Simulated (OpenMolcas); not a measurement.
# BH2ClO (SMILES OBCl), step by step, part 3 of 3

OpenMolcas 26.06. Earlier steps stand in the parts before.

**6. The energy along one coordinate at MC-PDFT[tPBE](2,2)/ANO-R1 (sfX2C) (run 5)**

The input, step5.input:

```
* BClH2O MC-PDFT
>>> EXPORT MOLCAS_PRINT=2
>>> COPY $CurrDir/step2.RasOrb $Project.RasOrb
>>> ForEach K in (1, 2, 3, 4, 5, 6, 7, 8, 9)

&GATEWAY
  Coord=$CurrDir/point$K.xyz
  Basis=ANO-R1
  Group=NoSym

&SEWARD

&RASSCF
  FileOrb=$Project.RasOrb
  Spin=1
  Nactel=2 0 0
  Inactive=15
  Ras2=2
  OrbListing=Nothing
  OrbAppear=Compact

&MCPDFT
  KSDFT=T:PBE
>>> EndDo
```

Run with:

```
$ export MOLCAS_MEM=1860
$ pymolcas step5.input > step5.log
```

Output:

```text
--- Start Module: gateway ---

                                              &GATEWAY

                       available to each process: 1.9 GB of memory, 1 thread

++    Symmetry information:
      ---------------------

                    Character Table for C1

                             E
                    a        1  x, y, xy, Rz, z, xz, Ry, yz, Rx, I
--

++    Basis set information:
      ----------------------

      Basis set label: O.ANO-R...3S2P1D.

      Electronic valence basis set:
      ------------------
      Associated Effective Charge   8.000000 au
      Associated Actual Charge      8.000000 au
      Nuclear Model: Finite nucleus - Gaussian distribution
        Gaussian exponent, Xi/bohr**(-2):  5.86314E+08

      Shell  nPrim  nBasis  Cartesian Spherical Contaminant
         s      13       3        X
         p       8       2        X
         d       4       1                 X

      Basis set label: B.ANO-R...3S2P1D.

      Electronic valence basis set:
      ------------------
      Associated Effective Charge   5.000000 au
      Associated Actual Charge      5.000000 au
      Nuclear Model: Finite nucleus - Gaussian distribution
        Gaussian exponent, Xi/bohr**(-2):  7.11787E+08

      Shell  nPrim  nBasis  Cartesian Spherical Contaminant
         s      12       3        X
         p       7       2        X
         d       3       1                 X

      Basis set label: CL.ANO-R...4S3P1D.

      Electronic valence basis set:
      ------------------
      Associated Effective Charge  17.000000 au
      Associated Actual Charge     17.000000 au
      Nuclear Model: Finite nucleus - Gaussian distribution
        Gaussian exponent, Xi/bohr**(-2):  3.84638E+08

      Shell  nPrim  nBasis  Cartesian Spherical Contaminant
         s      17       4        X
         p      11       3        X
         d       7       1                 X

      Basis set label: H.ANO-R...2S1P.

      Electronic valence basis set:
      ------------------
      Associated Effective Charge   1.000000 au
      Associated Actual Charge      1.000000 au
      Nuclear Model: Finite nucleus - Gaussian distribution
        Gaussian exponent, Xi/bohr**(-2):  2.12482E+09

      Shell  nPrim  nBasis  Cartesian Spherical Contaminant
         s       7       2        X
         p       4       1        X
--

++    Molecular structure info:
      -------------------------

                    ************************************************
                    **** Cartesian Coordinates / bohr, angstrom ****
                    ************************************************

     Center  Label                x              y              z                     x              y              z
        1      O1              -1.554186      -0.861109      -0.105995             -0.822440      -0.455679      -0.056090
        2      B2               0.793420       0.048606       0.160079              0.419860       0.025721       0.084710
        3      CL3              1.490238       2.827030      -0.747009              0.788600       1.496000      -0.395300
        4      H4              -2.715234       0.310144      -0.874735             -1.436840       0.164121      -0.462890
        5      H5               2.388916      -1.232440       1.087367              1.264160      -0.652179       0.575410

                    ***************************************
                    *    InterNuclear Distances / bohr    *
                    ***************************************

               1 O1            2 B2            3 CL3           4 H4            5 H5
    1 O1       0.000000
    2 B2       2.531725        0.000000
    3 CL3      4.825120        3.004664        0.000000
    4 H4       1.819567        3.667410        4.902757        0.000000
    5 H5       4.136431        2.246452        4.544431        5.681704        0.000000

                    *******************************************
                    *    InterNuclear Distances / angstrom    *
                    *******************************************

               1 O1            2 B2            3 CL3           4 H4            5 H5
    1 O1       0.000000
    2 B2       1.339731        0.000000
    3 CL3      2.553344        1.590000        0.000000
    4 H4       0.962874        1.940710        2.594427        0.000000
    5 H5       2.188905        1.188771        2.404809        3.006628        0.000000

                    **************************************
                    *    Valence Bond Angles / degree    *
                    **************************************
                          Atom centers                 Phi
                      2 B2       1 O1       4 H4       113.88
                      1 O1       2 B2       5 H5       119.81

           ***************************************************************
           *              Valence Dihedral Angles / degree               *
           ***************************************************************
                    Atom centers                       Phi1     Phi2     Theta
           4 H4       1 O1       2 B2       5 H5        113.88   119.81  -180.00
--

            Nuclear Potential Energy             89.57873899 au

--- Stop Module: gateway /rc=_RC_ALL_IS_WELL_ ---

--- Start Module: seward ---

                                              &SEWARD

                       available to each process: 1.9 GB of memory, 1 thread

[... 124 lines left out ...]
      Convergence after 18 iterations
[... 12 lines left out ...]
      conf/sym  11     Coeff  Weight
[... 14 lines left out ...]
      RASSCF energy for state  1                   -561.81459064
[... 42 lines left out ...]
      Dipole Moment (debye):
[... 110 lines left out ...]
      Wave function energy weight                0.00
[... 251 lines left out ...]
      Nuclear repulsion energy =   84.72641394
[... 89 lines left out ...]
      printout of CI-coefficients larger than  0.05 for root  1
[... 9 lines left out ...]
      *                                                    Final results                                                     *
[... 19 lines left out ...]
::    RASSCF root number  1 Total energy:   -561.83830599
[... 83 lines left out ...]
      Spin density orbitals for root   1 are written to the SPDORB.1 file
[... 117 lines left out ...]
      Total MCPDFT energy for state   1                                  -562.75778976
[... 268 lines left out ...]
      Convergence after 15 iterations
[... 12 lines left out ...]
      conf/sym  11     Coeff  Weight
[... 14 lines left out ...]
      RASSCF energy for state  1                   -561.83232934
[... 42 lines left out ...]
      Dipole Moment (debye):
[... 109 lines left out ...]
      Wave function energy weight                0.00
[... 251 lines left out ...]
      Nuclear repulsion energy =   75.33271680
[... 89 lines left out ...]
      printout of CI-coefficients larger than  0.05 for root  1
[... 9 lines left out ...]
      *                                                    Final results                                                     *
[... 19 lines left out ...]
::    RASSCF root number  1 Total energy:   -561.80285387
[... 83 lines left out ...]
      Spin density orbitals for root   1 are written to the SPDORB.1 file
[... 117 lines left out ...]
      Total MCPDFT energy for state   1                                  -562.71981410
[... 268 lines left out ...]
      Convergence after 12 iterations
[... 12 lines left out ...]
      conf/sym  11     Coeff  Weight
[... 14 lines left out ...]
      RASSCF energy for state  1                   -561.75789980
[... 42 lines left out ...]
      Dipole Moment (debye):
[... 110 lines left out ...]
      Wave function energy weight                0.00
[... 251 lines left out ...]
      Nuclear repulsion energy =   64.33025884
[... 89 lines left out ...]
      printout of CI-coefficients larger than  0.05 for root  1
[... 9 lines left out ...]
      *                                                    Final results                                                     *
[... 19 lines left out ...]
::    RASSCF root number  1 Total energy:   -561.71306534
[... 84 lines left out ...]
      Spin density orbitals for root   1 are written to the SPDORB.1 file
[... 117 lines left out ...]
      Total MCPDFT energy for state   1                                  -562.62726114
[... 268 lines left out ...]
      Convergence after 17 iterations
[... 12 lines left out ...]
      conf/sym  11     Coeff  Weight
[... 14 lines left out ...]
      RASSCF energy for state  1                   -561.68340105
[... 42 lines left out ...]
      Dipole Moment (debye):
[... 110 lines left out ...]
      Wave function energy weight                0.00
[... 251 lines left out ...]
      Nuclear repulsion energy =   54.42974861
[... 89 lines left out ...]
      printout of CI-coefficients larger than  0.05 for root  1
[... 9 lines left out ...]
      *                                                    Final results                                                     *
[... 19 lines left out ...]
::    RASSCF root number  1 Total energy:   -561.67202649
[... 84 lines left out ...]
      Spin density orbitals for root   1 are written to the SPDORB.1 file
[... 117 lines left out ...]
      Total MCPDFT energy for state   1                                  -562.55903609
[... 268 lines left out ...]
      Convergence after 19 iterations
[... 12 lines left out ...]
      conf/sym  11     Coeff  Weight
[... 14 lines left out ...]
      RASSCF energy for state  1                   -561.66986797
[... 42 lines left out ...]
      Dipole Moment (debye):
[... 14 lines left out ...]
++    LoProp analysis:
      ----------------

++    Static properties:
      ------------------

      LoProp Charges per center

                   O1       B2       CL3      H4       H5
      Nuclear      8.0000   5.0000  17.0000   1.0000   1.0000
      Electronic  -8.5295  -5.0321 -17.0007  -0.5547  -0.8830

      Total       -0.5295  -0.0321  -0.0007   0.4453   0.1170
--

      Natural Bond Order analysis for root number:  1

++    Natural Bond Order analysis
      ---------------------------
      Based on LoProp computed density
      -------------------------------------------------------------------------------------
      Atom A       Atom B       Bond Order
        B2           H5             0.799
      -------------------------------------------------------------------------------------
      NBO located      1.599 electrons involved in    1 bonds.
      NBO located      0.999 non-bonded electrons on atom O1
      NBO located      0.988 non-bonded electrons on atom B2
      NBO located      1.008 non-bonded electrons on atom CL3
      NBO located      1.001 non-bonded electrons on atom CL3
      NBO located      1.000 non-bonded electrons on atom CL3
      NBO located      1.000 non-bonded electrons on atom CL3
      NBO located      1.000 non-bonded electrons on atom CL3
      NBO located      1.000 non-bonded electrons on atom CL3
      NBO located      1.000 non-bonded electrons on atom CL3
      The remaining    6.592 electrons are to be considered as diffuse
--

--

      Average orbitals are written to the RASORB file
      Natural orbitals for root   1 are written to the RASORB.1 file
      Spin density orbitals for root   1 are written to the SPDORB.1 file

--- Stop Module: rasscf /rc=_RC_ALL_IS_WELL_ ---
--- Module rasscf spent 3 seconds ---

--- Start Module: mcpdft ---

                                              &MCPDFT

                       available to each process: 1.9 GB of memory, 1 thread

 ###############################################################################
 ###    WARNING: Deprecation warning: KSDF should be replaced                ###
 ###    with FUNC keyword                                                    ###
 ###############################################################################

++    Wave function specifications:
      -----------------------------

      Number of closed shell electrons          30
      Number of electrons in active shells       2
      Max number of holes in RAS1 space          0
      Max nr of electrons in RAS3 space          0
      Number of inactive orbitals               15
      Number of active orbitals                  2
      Number of secondary orbitals              39
      Spin quantum number                      0.0
      State symmetry                             1
      Number of CSFs                             3
      Number of RASSCF root(s) available         1
--

++    Orbital specifications:
      -----------------------

      Symmetry species                           1
                                                 a
      Frozen orbitals                            0
      Inactive orbitals                         15
      Active orbitals                            2
      RAS1 orbitals                              0
      RAS2 orbitals                              2
      RAS3 orbitals                              0
      Secondary orbitals                        39
      Deleted orbitals                           0
      Number of basis functions                 56
--

++    MCPDFT specifications:
      ----------------------

      Cholesky decomposition                     Off
      Type of calculation                        MC-PDFT
      On-Top Functional                          T:PBE
      Exchange scaling factor                    1.00
      Correlation scaling factor                 1.00
      Wave function energy weight                0.00
--

      Numerical integration parameters
      --------------------------------
      Radial quadrature type:                         MHL
      Size of radial grid:                            75
      Lebedev angular grid:                           29
      Angular grid pruned with the crowding factor:  3.00E+00
                                 and fading factor:  6.00E+00
      Screening threshold for integral computation:   1.00E-11
      Radial quadrature accuracy:                     1.00E-25
      Maximum batch size:                             128
      AO values are stored on disk

++    DFT functional specifications:
      ------------------------------
      Using Libxc version: 6.2.2
      Please cite the following reference:
      S. Lehtola, C. Steigemann, M. J.T. Oliveira, and M. A.L. Marques.,  SoftwareX 7, 1–5 (2018) doi:10.1016/j.softx.2017.11.002

      * Perdew, Burke & Ernzerhof
        - J. P. Perdew, K. Burke, and M. Ernzerhof.,  Phys. Rev. Lett. 77, 3865 (1996) doi:10.1103/PhysRevLett.77.3865
        - J. P. Perdew, K. Burke, and M. Ernzerhof.,  Phys. Rev. Lett. 78, 1396 (1997) doi:10.1103/PhysRevLett.78.1396
      * Perdew, Burke & Ernzerhof
        - J. P. Perdew, K. Burke, and M. Ernzerhof.,  Phys. Rev. Lett. 77, 3865 (1996) doi:10.1103/PhysRevLett.77.3865
        - J. P. Perdew, K. Burke, and M. Ernzerhof.,  Phys. Rev. Lett. 78, 1396 (1997) doi:10.1103/PhysRevLett.78.1396
--
   File JOBOLD not found -- use JOBIPH.
      The MO-coefficients are taken from the file:
      JOBIPH
 Reference MC-SCF energies taken from JOBIPH

++    MC-PDFT RESULTS, STATE 0001
      ---------------------------

      MCSCF reference energy                                             -561.66986797

      Integrated total density:                                                 32.000
      Integrated alpha density before functional transformation:                16.000
      Integrated  beta density before functional transformation:                16.000
      Integrated alpha density  after functional transformation:                16.995
      Integrated  beta density  after functional transformation:                15.005
      Integrated alpha tau     before functional transformation:                 0.000
      Integrated  beta tau     before functional transformation:                 0.000
      Integrated alpha tau      after functional transformation:                 0.000
      Integrated  beta tau      after functional transformation:                 0.000
      NOTE:
      Densities after transformation are intermediate quantities
      and should not be interpreted as real spin densities

      Exchange energy scaling factor                                          1.000000
      Correlation energy scaling factor                                       1.000000

      Integrated alpha exchange energy                                      -20.623521
      Integrated beta  exchange energy                                      -19.715332
      Integrated  correlation   energy                                       -1.109130

      Nuclear Repulsion energy                                             49.25013599
      CASSCF contribution energy                                         -521.10624722
      On-top energy                                                       -41.44798357

      Total MCPDFT energy for state   1                                  -562.55423078
--

::    MCPDFT root number  1 Total energy:   -562.55423078

--- Stop Module: mcpdft /rc=_RC_ALL_IS_WELL_ ---

>>> END FOREACH

.##################.
.# Happy landing! #.
.##################.

    Timing: Wall=78.08 User=68.35 System=8.62
```

It took 79 s on 1 thread of Intel Xeon Platinum 8259CL at 2.50GHz (Skylake/Cascade Lake), shared host; peak memory 0.4 GiB.

The scan, from its lowest point:

| Cl3–B2 (Å) | energy (kJ/mol) |
| --- | --- |
| 1.590 | 52.8 |
| 1.766 | 0.0 |
| 1.943 | 20.0 |
| 2.208 | 99.7 |
| 2.561 | 218.3 |
| 3.003 | 342.7 |
| 3.532 | 456.9 |
| 4.239 | 521.8 |
| 5.299 | 534.4 |

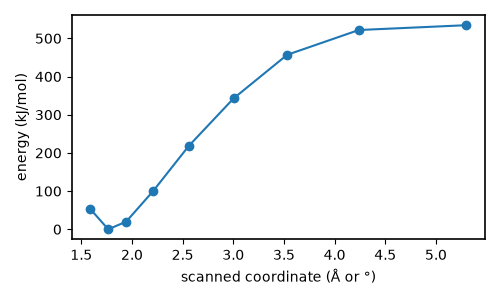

Energy along the scan.

**7. Results**

The summary covers parts 1 to 3.

| quantity | value |
| --- | --- |
| run 1, HF/ANO-R0: total energy | -561.38611 Eh |
| run 1, HF/ANO-R0: dipole moment | 2.21 D |
| run 1, HF/ANO-R0: HOMO energy | -11.85 eV |
| run 1, HF/ANO-R0: LUMO energy | 3.69 eV |
| run 1, HF/ANO-R0: HOMO–LUMO gap | 15.54 eV |
| run 2, CASSCF(2,2)/ANO-R1: total energy | -561.83831 Eh |
| run 2, CASSCF(2,2)/ANO-R1: dipole moment (CASSCF density) | 1.01 D |
| run 3, CASPT2(2,2)/ANO-R1: lowest energy of the scan | -562.24480 Eh |
| run 4, SC-NEVPT2(2,2)/ANO-R1: lowest energy of the scan | -562.24668 Eh |
| run 5, MC-PDFT[tPBE](2,2)/ANO-R1: lowest energy of the scan | -562.75779 Eh |

Mulliken charges (run 1, HF/ANO-R0) run from -0.41 on O1 to +0.42 on H4; they depend strongly on the basis. Mulliken charges (run 2, CASSCF(2,2)/ANO-R1) run from -0.35 on O1 to +0.25 on B2; they depend strongly on the basis.
